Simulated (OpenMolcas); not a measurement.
## Pr⁴⁺: multiconfigurational calculation

Pr⁴⁺, among 12 point charges of −1.5 e at 2.43 Å, cuboctahedron (Oh), whose field is part of the energies. Computed at this level: state-averaged CASSCF, active space 1 electron in the shell 4f, basis ANO-RCC-VDZP, DKH2 scalar Hamiltonian, spin-orbit coupling by RASSI with atomic mean-field integrals (OpenMolcas).

### Input
```
&GATEWAY
Coord
1

Pr 0.0 0.0 0.0
Basis=ANO-RCC-VDZP
Group=XYZ
NoMove
AngMom=0.0 0.0 0.0
AMFI
XField
6 Angstrom 0
1.718269 1.718269 0.000000 -1.500000
1.718269 -1.718269 0.000000 -1.500000
0.000000 1.718269 1.718269 -1.500000
0.000000 1.718269 -1.718269 -1.500000
1.718269 0.000000 1.718269 -1.500000
1.718269 0.000000 -1.718269 -1.500000
&SEWARD
&RASSCF
FileOrb=start.orb
Symmetry=2
Spin=2
nActEl=1 0 0
Inactive=15 12
Ras2=0 7
CIRoot=7 7 1
SDav=7
CIMx=300
Iter=120 100
PrWF=0.3
OrbListing=Nothing
MaxOrb=0
>>> COPY $Project.JobIph JOB001
&RASSI
NrOfJobIphs=1 7
1 2 3 4 5 6 7
IphNames
JOB001
EJob
SpinOrbit
DIPRint=1.0
SOCoupling=1000.0
Subsets=2
Property=9
'ANGMOM' 1 'ANGMOM' 2 'ANGMOM' 3 'MLTPL  1' 1 'MLTPL  1' 2 'MLTPL  1' 3
'AMFI' 1 'AMFI' 2 'AMFI' 3
SOProperty=3
'ANGMOM' 1 'ANGMOM' 2 'ANGMOM' 3
```

The file start.orb holds starting orbitals from an earlier step. A driver script formed the levels outside the program, from RASSI's spin-orbit matrix and the active-space energies, averaged over the components of each term or state.

Launched with:
```bash
OMP_NUM_THREADS=1 MOLCAS_MEM=2252 MOLCAS_PROJECT=a pymolcas a.inp > a.log  # once for each step of the input, in one work folder
```

### The program's output (extracts)
```
--- SEWARD ---
Basis set label: PR.ANO-RCC...7S6P4D2F1G.

      Electronic valence basis set:
      ------------------
      Associated Effective Charge  59.000000 au
      Associated Actual Charge     59.000000 au
      Nuclear Model: Point charge

      Shell  nPrim  nBasis  Cartesian Spherical Contaminant
         s      25       7        X
         p      22       6        X
         d      15       4                 X
         f      11       2                 X
         g       4       1                 X
                  Relativistic Douglas-Kroll-Hess integrals:
                    - DKH order of Hamiltonian: 2
                    - DKH order of Properties : 0
                  Atomic mean-field integrals
--- RASSCF ---
Wave function specifications:
      -----------------------------

      Number of closed shell electrons          54
      Number of electrons in active shells       1
      Max number of holes in RAS1 space          0
      Max nr of electrons in RAS3 space          0
      Number of inactive orbitals               27
      Number of active orbitals                  7
      Number of secondary orbitals              34
      Spin quantum number                      0.5
      State symmetry                             2
Orbital specifications:
      -----------------------

      Symmetry species                           1   2
                                                ag  au
      Frozen orbitals                            0   0
      Inactive orbitals                         15  12
      Active orbitals                            0   7
      RAS1 orbitals                              0   0
      RAS2 orbitals                              0   7
      RAS3 orbitals                              0   0
      Secondary orbitals                        21  13
      Deleted orbitals                           0   0
      Number of basis functions                 36  32
      Number of CSFs                             7
      Number of root(s) required                 7
      Iter CI   SX   CI       RASSCF       Energy    max ROT     max BLB   max BLB  Level Ln srch  Step   QN
          iter iter root      energy       change     param      element    value   shift minimum  type update
 Nr of preliminary CI iterations:   1
      Total energies have been shifted. Add                -9000.00 au
        1   1    9    0  -242.47922301    0.00E+00  -1.78E-01*  12  25 2 -4.60E-01*  0.01   0.00    SX    NO
        2   1    8    0  -242.77494330   -2.96E-01* -5.72E-02   12  25 1  9.05E-02*  0.40   0.00    SX    NO
        3   1    8    0  -242.78515564   -1.02E-02* -9.06E-03   12  22 2  1.53E-02*  0.34   0.00    SX    NO
        4   1    7    0  -242.78561892   -4.63E-04*  5.05E-03   14  27 1  3.52E-03*  0.35   0.00    SX    NO
        5   1    7    0  -242.78564878   -2.99E-05*  3.65E-03   12  22 2  1.34E-03*  0.35   0.94    QN   YES
        6   1    6    0  -242.78565328   -4.50E-06*  1.16E-03   10  23 1 -5.81E-04*  0.35   0.80    QN   YES
        7   1    6    0  -242.78565429   -1.01E-06* -5.33E-05   12  16 2 -1.51E-04*  0.35   0.96    QN   YES
        8   1    6    0  -242.78565435   -6.03E-08* -3.75E-05   12  16 2 -9.02E-05   0.35   1.70    LS   YES
        9   1    6    0  -242.78565436   -1.25E-08*  3.41E-05   11  24 2 -5.20E-05   0.35   1.00    QN   YES
       10   1    5    0  -242.78565437   -9.37E-09   1.15E-05   11  24 2 -2.15E-05   0.35   1.35    QN   YES
      Convergence after 10 iterations
       11   1    5    0  -242.78565437   -9.64E-10   1.15E-05   11  24 2 -2.33E-06   0.35   1.35    QN   YES
      Natural orbitals and occupation numbers for root  1
      sym 2:  -0.000000   0.000000  -0.000000   1.000000  -0.000000   0.000000   0.000000
      Natural orbitals and occupation numbers for root  2
      sym 2:   0.000000   0.000000   0.000000  -0.000000   1.000000   0.000000   0.000000
      Natural orbitals and occupation numbers for root  3
      sym 2:  -0.000000   0.000000  -0.000000  -0.000000  -0.000000  -0.000000   1.000000
::    RASSCF root number  1 Total energy:  -9242.78630580
::    RASSCF root number  2 Total energy:  -9242.78630580
::    RASSCF root number  3 Total energy:  -9242.78630580
::    RASSCF root number  4 Total energy:  -9242.78518177
::    RASSCF root number  5 Total energy:  -9242.78518177
::    RASSCF root number  6 Total energy:  -9242.78518177
::    RASSCF root number  7 Total energy:  -9242.78511788
--- RASSI ---
SPIN-FREE ENERGIES:
  (Shifted by EMIN (a.u.) =      -9242.7863058027)

 SF State       Relative EMIN(au)   Rel lowest level(eV)    D:o, cm**(-1)      L_eff

     1             0.0000000000        0.0000000000              0.0000         3.0
     2             0.0000000000        0.0000000000              0.0000         3.0
     3             0.0000000000        0.0000000000              0.0000         3.0
     4             0.0011240365        0.0305865906            246.6975         3.0
     5             0.0011240365        0.0305865906            246.6975         3.0
     6             0.0011240365        0.0305865906            246.6975         3.0
     7             0.0011879195        0.0323249368            260.7182         3.0
     Dipole printing threshold changed to   1.00000000E+00
Eigenvalues of complex Hamiltonian:
   -----------------------------------
  (Shifted by EMIN (a.u.) =      -9242.7863058027)

 SO State       Relative EMIN(au)   Rel lowest level(eV)    D:o, cm**(-1)     J-value

     1            -0.0077938273        0.0000000012              0.0000         1.4
     2            -0.0077938273        0.0000000000              0.0000         2.4
     3            -0.0077938273        0.0000000000              0.0000         2.4
     4            -0.0077938273        0.0000000012              0.0000         1.4
     5            -0.0070328766        0.0207065229            167.0094         2.0
     6            -0.0070328766        0.0207065229            167.0094         2.0
     7             0.0061282546        0.3788391485           3055.5438         2.8
     8             0.0061282546        0.3788391485           3055.5438         2.8
     9             0.0068763885        0.3991969100           3219.7402         3.1
    10             0.0068763885        0.3991969100           3219.7402         3.1
    11             0.0068763886        0.3991969112           3219.7402         2.5
    12             0.0068763886        0.3991969112           3219.7402         2.5
    13             0.0072995285        0.4107111342           3312.6087         2.8
    14             0.0072995285        0.4107111342           3312.6087         2.8
Weights of the five most important spin-orbit-free states for each spin-orbit state.

 SO State  Total energy (au)           Spin-free states, spin, and weights
 -------------------------------------------------------------------------------------------------------
    1        -0.007794       3 0.5  0.3975    2 0.5  0.2672    6 0.5  0.2084    4 0.5  0.0773    5 0.5  0.0367
    2        -0.007794       1 0.5  0.4388    2 0.5  0.1846    5 0.5  0.1782    4 0.5  0.1376    3 0.5  0.0543
    3        -0.007794       1 0.5  0.4381    2 0.5  0.1865    5 0.5  0.1787    4 0.5  0.1368    3 0.5  0.0530
    4        -0.007794       3 0.5  0.3987    2 0.5  0.2652    6 0.5  0.2081    4 0.5  0.0781    5 0.5  0.0362
    5        -0.007033       7 0.5  0.4264    5 0.5  0.1912    4 0.5  0.1912    6 0.5  0.1912    2 0.5  0.0000
    6        -0.007033       7 0.5  0.4264    5 0.5  0.1912    4 0.5  0.1912    6 0.5  0.1912    2 0.5  0.0000
    7         0.006128       1 0.5  0.3333    2 0.5  0.3333    3 0.5  0.3333    4 0.5  0.0000    5 0.5  0.0000
    8         0.006128       1 0.5  0.3333    2 0.5  0.3333    3 0.5  0.3333    4 0.5  0.0000    5 0.5  0.0000
    9         0.006876       6 0.5  0.4380    3 0.5  0.1891    4 0.5  0.1626    2 0.5  0.1272    5 0.5  0.0769
   10         0.006876       6 0.5  0.4380    3 0.5  0.1891    4 0.5  0.1627    2 0.5  0.1272    5 0.5  0.0769
   11         0.006876       5 0.5  0.3748    4 0.5  0.2891    1 0.5  0.2088    2 0.5  0.0877    3 0.5  0.0259
   12         0.006876       5 0.5  0.3748    4 0.5  0.2891    1 0.5  0.2088    2 0.5  0.0877    3 0.5  0.0259
```

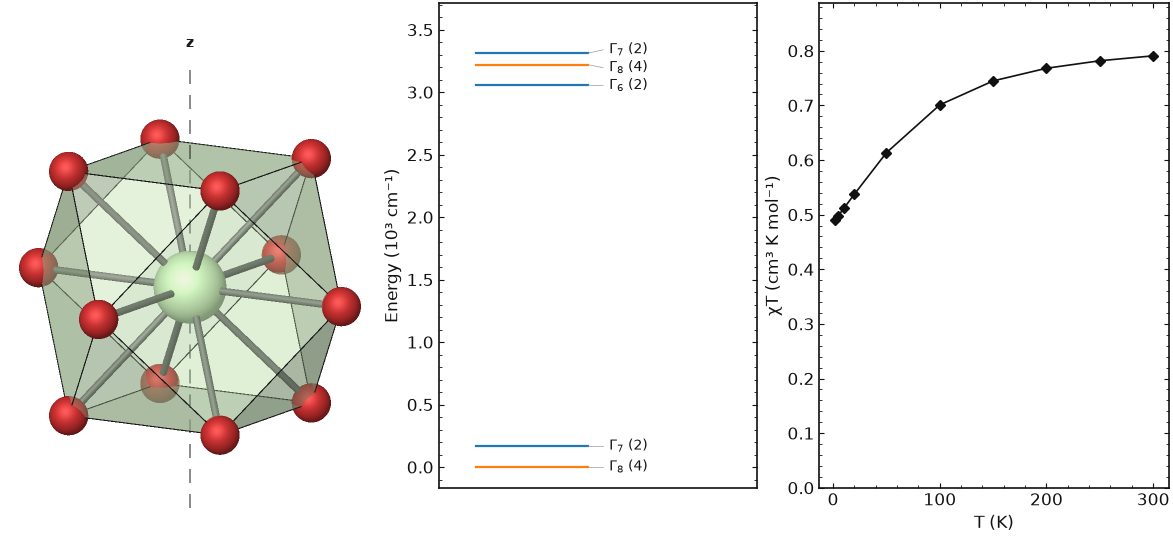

**Figure 1.** Pr⁴⁺ (4f) among 12 point charges of −1.5 e at 2.43 Å, arranged as: cuboctahedron (Oh), with its levels and susceptibility. Labels give the representation in O, Td, D4 or D3 as the site allows (double group for half-integer spin) where it could be assigned and, in brackets, the degeneracy; spin-free states, where drawn, share the zero of the spin-orbit levels. Powder susceptibility by Van Vleck's formula. The ground level is Γ₈, 4-fold degenerate, 100 % from states of spin multiplicity 2, effective J = 2.50, with |mJ| = 1/2 the largest share (50 %). The next level lies at 167 cm⁻¹ (Γ₇). The lowest J multiplet spreads over 167 cm⁻¹. χT is 0.490 cm³ K mol⁻¹ at 2 K and 0.791 at 300 K, an effective moment of 2.52 μB.

### Summary

```
                                 quantity                                                                 value
                                  outcome                                                             converged
      energy of the lowest spin-free term                                                   −9242.78631 hartree
    energy of the lowest spin-orbit level                                                   −9242.79410 hartree
largest spread among components of a term                                                              0.0 cm⁻¹
                                 hardware  1 thread of Arm Neoverse V1, 24 GiB of memory available, shared host
                                wall time                                                                 2.1 s
```

### Remarks

Limits: point charges have no covalency.
